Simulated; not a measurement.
# Single-point calculation, with input and output: CH6AlNSi

CH6AlNSi, computed with RKS r2SCAN-D4/def2-TZVPP.

The geometry comes from this level: PBE0-D4/def2-TZVP. Figures and captions count atoms from 1; the log counts them from 0 in places.

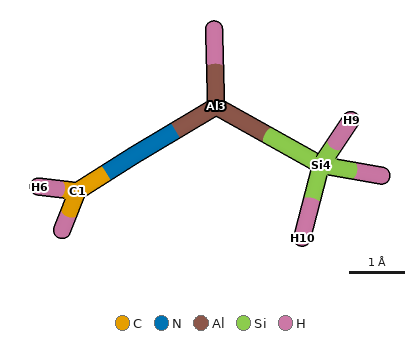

The structure as given in the input (stick view, seen at a tilt; atoms are numbered from 1 in the order of the input). Sticks mark near contacts. Bond lengths as drawn: Al–H 1.58 Å, Al–N 1.75 Å, Al–Si 2.45 Å, C–H 1.10 Å, C–N 1.24 Å and H–Si 1.49 Å.

Input
```yaml
crystal:
  periodic: [false, false, false]
  atoms:
    - {symbol: C, position_ang: [-1.724393, 1.683536, -0.733561]}
    - {symbol: N, position_ang: [-0.600826, 1.214367, -0.484652]}
    - {symbol: Al, position_ang: [0.958760, 0.509251, -0.125878]}
    - {symbol: Si, position_ang: [0.932380, -1.787068, 0.715136]}
    - {symbol: H, position_ang: [-2.198696, 1.587559, -1.722128]}
    - {symbol: H, position_ang: [-2.316948, 2.226951, 0.018151]}
    - {symbol: H, position_ang: [2.227712, 1.421703, -0.377843]}
    - {symbol: H, position_ang: [1.709671, -2.701618, -0.171076]}
    - {symbol: H, position_ang: [1.548374, -1.878702, 2.070821]}
    - {symbol: H, position_ang: [-0.452934, -2.326979, 0.813931]}
basis:
  gaussian: {orbitals: def2-TZVPP}
hamiltonian: {xc: r2scan, dispersion: d4}
output: {forces: true, orbitals: {seedname: orbitals}}
```

Machine: 2 threads of Intel Xeon, 11 GiB of memory available, shared host.

Launch command:
```bash
dft run in.yaml --threads 2 --pin off --events-out ev --progress --plain --max-ram 4352MiB
```

What the program printed
```
Functional definition: r2SCAN
  name "r2SCAN"
  cite "Furness, Kaplan, Ning, Perdew & Sun, J. Phys. Chem. Lett. 11, 8208 (2020) doi:10.1021/acs.jpclett.0c02405"
  cite "Furness, Kaplan, Ning, Perdew & Sun, J. Phys. Chem. Lett. 11, 9248 (2020) doi:10.1021/acs.jpclett.0c03077"
  parent r2scan
  parameter k0 = 0.174
  parameter k1 = 0.065
  parameter a1 = 4.9479
  exchange = r2scan_x(k0 = k0, k1 = k1, a1 = a1)
  correlation = r2scan_c
1246 factors; their error is unknown
mean field evaluation 1: about -17088.7174 eV, gradient 6.2e1 eV
mean field evaluation 2: about -17045.7954 eV, gradient 1.2e2 eV
mean field evaluation 4: about -17096.8600 eV, gradient 1.4e1 eV
mean field evaluation 8: about -17097.3276 eV, gradient 1.8e-1 eV
mean field evaluation 16: about -17097.2984 eV, gradient 2.5e-4 eV
mean field -17097.29837509 eV, -628.3141263193 hartree, gradient 4.0e-5 eV, S^2 0.000000; 0 other end points of the search recorded, 0 dependent functions left out
the calculation of the forces begins
reference -17097.29839102 eV, -628.3141269047 hartree; 23, 23 occupied and 207, 207 virtual orbitals, 1246 factors
Total energy: -17097.34422952 eV, -628.3158114386 hartree
Atom 0 at    -1.724393     1.683536    -0.733561 Å, force    -0.224677     0.095886    -0.047655 eV/Å
Atom 1 at    -0.600826     1.214367    -0.484652 Å, force     0.213605    -0.085724     0.042741 eV/Å
Atom 2 at     0.958760     0.509251    -0.125878 Å, force     0.058398    -0.008026     0.007618 eV/Å
Atom 3 at     0.932380    -1.787068     0.715136 Å, force    -0.007739     0.004944    -0.003440 eV/Å
Atom 4 at    -2.198696     1.587559    -1.722128 Å, force    -0.010250     0.000057    -0.012331 eV/Å
Atom 5 at    -2.316948     2.226951     0.018151 Å, force    -0.011332     0.007684     0.007307 eV/Å
Atom 6 at     2.227712     1.421703    -0.377843 Å, force    -0.023776    -0.009223     0.002300 eV/Å
Atom 7 at     1.709671    -2.701618    -0.171076 Å, force    -0.012103     0.005196     0.022186 eV/Å
Atom 8 at     1.548374    -1.878702     2.070821 Å, force    -0.007888    -0.010692    -0.020373 eV/Å
Atom 9 at    -0.452934    -2.326979     0.813931 Å, force     0.025763    -0.000102     0.001649 eV/Å
Dipole moment:    -0.298587     0.185299    -0.088967 e Å
```

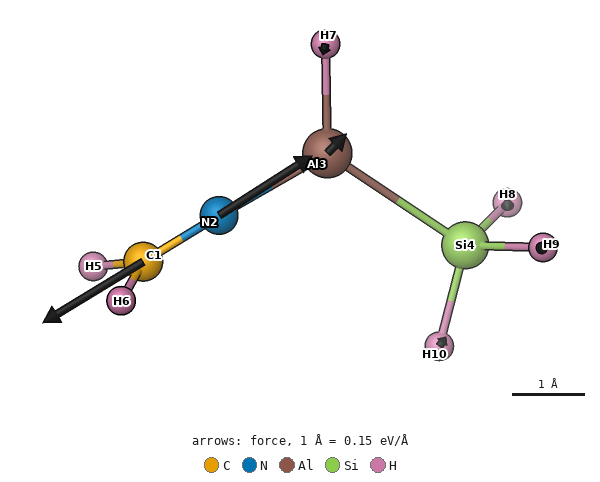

Forces on the atoms as black arrows (ball-and-stick view, seen at a tilt; atoms are numbered from 1 in the order of the input); the smallest are left out. The largest act on C1 (0.25 eV/Å); N2 (0.23 eV/Å). The geometry is not a stationary point of this energy.

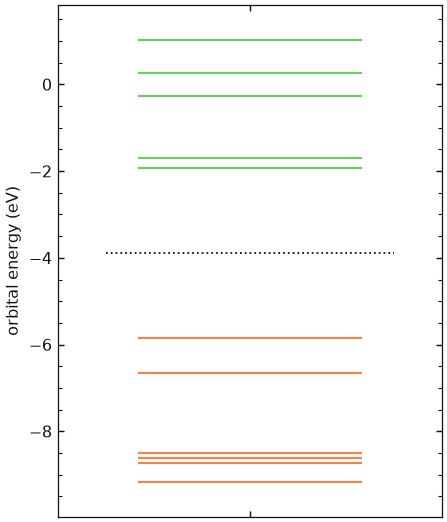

Orbital energies near the frontier; the dotted line parts filled from empty levels, and levels within 0.02 eV of each other stand side by side. Highest filled −5.85 eV, lowest empty −1.93 eV, 3.92 eV apart.

Results in brief

| quantity | value |
| --- | --- |
| outcome | converged |
| total energy | −17097.3442 eV |
| mean-field energy | −17097.2984 eV |
| dispersion energy | −0.0458 eV |
| SCF solution under orbital rotations | stable |
| HOMO | −5.85 eV |
| LUMO | −1.93 eV |
| largest force (length of the vector) | 0.249 eV/Å |
| dipole moment | 1.74 D |
| wall time | 4.2 s (CPU time 7.8 s) |
| peak memory | 0.3 GiB |
